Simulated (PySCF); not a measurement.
# HCN (SMILES C#N): B3LYP/6-31G(d) (spherical functions)

What is the vertical singlet–triplet gap of HCN at B3LYP/6-31G* (spherical functions)? Input form: a Python script.

The calculation is run with PySCF 2.14.0.

3 further runs of the same task are left out: 3 set aside as unsound or not needed.

**What was measured.**

From NIST CCCBDB, for the gas: dipole moment 2.98 D.

The runs below are set against these values where they give the same quantity.

## 1. The molecule

HCN has 3 atoms, charge 0, and is taken as a singlet. As SMILES, `C#N`. The shape is that of a PBE0-D4/def2-TZVP optimisation.

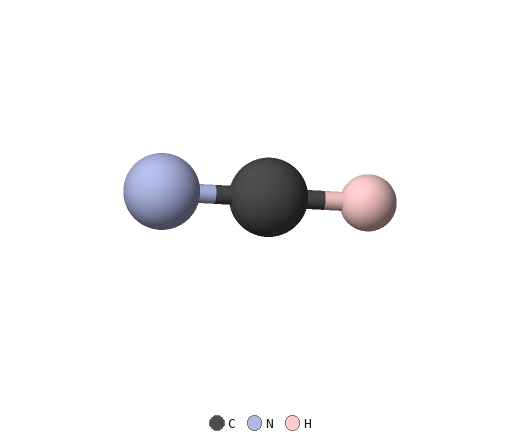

Viewed from a chosen angle; carbon dark grey, nitrogen light blue, hydrogen pink.

## 2. The energy at B3LYP/6-31G(d) (spherical functions)

job.py reads:

```python
from pyscf import gto, dft

mol = gto.Mole()
mol.atom = '''
C     -0.010582    -0.046109    -0.010582
N      0.476211     2.004999     0.482258
H     -0.465629    -1.958890    -0.471487
'''
mol.max_memory = 1860
mol.verbose = 4
mol.unit = 'bohr'
mol.spin = 0
mol.basis = '6-31g*'
mol.build()

mf = dft.RKS(mol, xc='b3lyp')
mf.conv_tol = 1e-10
mf.grids.level = 5
mf.kernel()
if not mf.converged:
    mf = mf.newton().run(mf.mo_coeff, mf.mo_occ)

energy = mf.e_tot
print('E = %.10f Eh' % energy)
```

Command:

```
$ OMP_NUM_THREADS=1 python job.py
```

Output:

```text
PySCF version 2.14.0

[INPUT] num. atoms = 3
[INPUT] num. electrons = 14
[INPUT] charge = 0
[INPUT] spin (= nelec alpha-beta = 2S) = 0
[INPUT] symmetry False subgroup None
[INPUT] Mole.unit = bohr
[INPUT] Symbol           X                Y                Z      unit          X                Y                Z       unit  Magmom
[INPUT]  1 C     -0.005599753246  -0.024399832018  -0.005599753246 AA   -0.010582000000  -0.046109000000  -0.010582000000 Bohr   0.0
[INPUT]  2 N      0.252000008789   1.060999778717   0.255199943384 AA    0.476211000000   2.004999000000   0.482258000000 Bohr   0.0
[INPUT]  3 H     -0.246400255543  -1.036599946699  -0.249500175645 AA   -0.465629000000  -1.958890000000  -0.471487000000 Bohr   0.0

nuclear repulsion = 24.0441761526551
number of shells = 14
number of NR pGTOs = 58
number of NR cGTOs = 30
basis = 6-31g*
ecp = {}

******** <class 'pyscf.dft.rks.RKS'> ********
method = RKS
initial guess = minao
damping factor = 0
level_shift factor = 0
DIIS = <class 'pyscf.scf.diis.CDIIS'>
diis_start_cycle = 1
diis_space = 8
diis_damp = 0
SCF conv_tol = 1e-10
SCF conv_tol_grad = None
SCF max_cycles = 50
direct_scf = True
direct_scf_tol = 1e-13
XC library pyscf.dft.libxc version 7.0.0
    S. Lehtola, C. Steigemann, M. J.T. Oliveira, and M. A.L. Marques.,  SoftwareX 7, 1–5 (2018)
XC functionals = b3lyp
    P. J. Stephens, F. J. Devlin, C. F. Chabalowski, and M. J. Frisch.,  J. Phys. Chem. 98, 11623 (1994)
radial grids:
    Treutler-Ahlrichs [JCP 102, 346 (1995); DOI:10.1063/1.469408] (M4) radial grids

becke partition: Becke, JCP 88, 2547 (1988); DOI:10.1063/1.454033
pruning grids: <function nwchem_prune>
grids dens level: 5
symmetrized grids: False
atomic radii adjust function: <function treutler_atomic_radii_adjust>
small_rho_cutoff = 0
Set gradient conv threshold to 1e-05
Initial guess from minao.
tot grids = 108632
init E= -93.5297382014338
  HOMO = -0.393258514740462  LUMO = -0.0323265641566582  gap/eV = 9.82146
cycle= 1 E= -93.3820753658511  delta_E= 0.148  |g|= 0.372  |ddm|= 1.88
  HOMO = -0.269870845983379  LUMO = 0.0485424122839038  gap/eV = 8.66447
cycle= 2 E= -93.2253087572252  delta_E= 0.157  |g|= 0.904  |ddm|= 0.933
  HOMO = -0.347201531238105  LUMO = 0.0345448340424129  gap/eV = 10.38785
cycle= 3 E= -93.4189027594652  delta_E= -0.194  |g|= 0.0488  |ddm|= 0.613
  HOMO = -0.363778840376324  LUMO = 0.0224528368431499  gap/eV = 10.50990
cycle= 4 E= -93.4195187734262  delta_E= -0.000616  |g|= 0.0153  |ddm|= 0.0584
  HOMO = -0.361340353982151  LUMO = 0.0249994821141067  gap/eV = 10.51284
cycle= 5 E= -93.4195766735263  delta_E= -5.79e-05  |g|= 0.000635  |ddm|= 0.0118
  HOMO = -0.361401588163392  LUMO = 0.0249530809187071  gap/eV = 10.51325
cycle= 6 E= -93.4195767671545  delta_E= -9.36e-08  |g|= 0.000214  |ddm|= 0.000689
  HOMO = -0.361405249047665  LUMO = 0.0249439022778244  gap/eV = 10.51310
cycle= 7 E= -93.4195767776172  delta_E= -1.05e-08  |g|= 1.1e-05  |ddm|= 0.000175
  HOMO = -0.36140462296238  LUMO = 0.0249447865032649  gap/eV = 10.51310
cycle= 8 E= -93.4195767776462  delta_E= -2.9e-11  |g|= 9.99e-07  |ddm|= 1.07e-05
  HOMO = -0.361404786069576  LUMO = 0.0249445798435698  gap/eV = 10.51310
Extra cycle  E= -93.4195767776457  delta_E= 4.55e-13  |g|= 1.87e-06  |ddm|= 1.62e-06
converged SCF energy = -93.4195767776457
E = -93.4195767776 Eh
```

Run time: 2.5 s. Hardware: 1 thread of Arm Neoverse V1, shared host; peak memory 0.2 GiB.

## 3. The triplet, same level

calc.py reads:

```python
from pyscf import gto, dft

molecule = gto.Mole()
molecule.atom = 'C -0.005600 -0.024400 -0.005600; N 0.252000 1.061000 0.255200; H -0.246400 -1.036600 -0.249500'
molecule.verbose = 3
molecule.spin = 2
molecule.charge = 0
molecule.max_memory = 1860
molecule.basis = '6-31g*'
molecule.build()

mf = dft.UKS(molecule, xc='b3lyp')
mf.conv_tol = 1e-10
mf.grids.level = 5
mf.kernel()
if not mf.converged:
    mf = mf.newton().run(mf.mo_coeff, mf.mo_occ)

e_tot = mf.e_tot
print('E(%s) = %.9f' % ('B3LYP', e_tot))
```

Command:

```
$ OMP_NUM_THREADS=1 python calc.py
```

Output:

```text
WARN: HOMO -0.0323266888017184 >= LUMO -0.393258285726473

WARN: HOMO -0.0953390631042903 >= LUMO -0.220819529617837

WARN: HOMO -0.110175983537213 >= LUMO -0.234349899257652

WARN: HOMO -0.115109840910531 >= LUMO -0.234634252332731

WARN: HOMO -0.11298965623413 >= LUMO -0.231275529805122

WARN: HOMO -0.113693822602585 >= LUMO -0.231878638923928

WARN: HOMO -0.113676854157898 >= LUMO -0.231806152933794

WARN: HOMO -0.113676634002864 >= LUMO -0.231811658710472

WARN: HOMO -0.113677066231678 >= LUMO -0.231811796321324

WARN: HOMO -0.113676804419427 >= LUMO -0.231811622998336

WARN: HOMO -0.113676918912737 >= LUMO -0.23181164200358

WARN: HOMO -0.113676905672579 >= LUMO -0.231811622898085

converged SCF energy = -93.1673943298415  <S^2> = 2.0050385  2S+1 = 3.0033572
E(B3LYP) = -93.167394330
```

It took 4.5 s on 1 thread of Arm Neoverse V1, shared host; peak memory 0.21 GiB.

## 4. What came out

Level: B3LYP/6-31G* (spherical functions).

| quantity | value |
| --- | --- |
| singlet: total energy | -93.41958 Eh |
| singlet: dipole moment | 2.90 D |
| singlet: HOMO energy | -9.83 eV |
| singlet: LUMO energy | 0.68 eV |
| singlet: HOMO–LUMO gap | 10.51 eV |
| triplet: total energy | -93.16739 Eh |
| triplet: dipole moment | 2.46 D |
| triplet: HOMO energy (highest over α and β) | -3.09 eV |
| triplet: ⟨S²⟩ | 2.005 |
| vertical energy of the triplet above the singlet | 6.862 eV |

**Reading.** At this shape the triplet lies 6.86 eV (158 kcal/mol) above the singlet. Mulliken charges (singlet) run from -0.26 on N2 to +0.24 on H3. At B3LYP/6-31G*: The measured dipole moment is 2.98 D (NIST CCCBDB); the computed value is 0.08 D (2.7 %) too low.
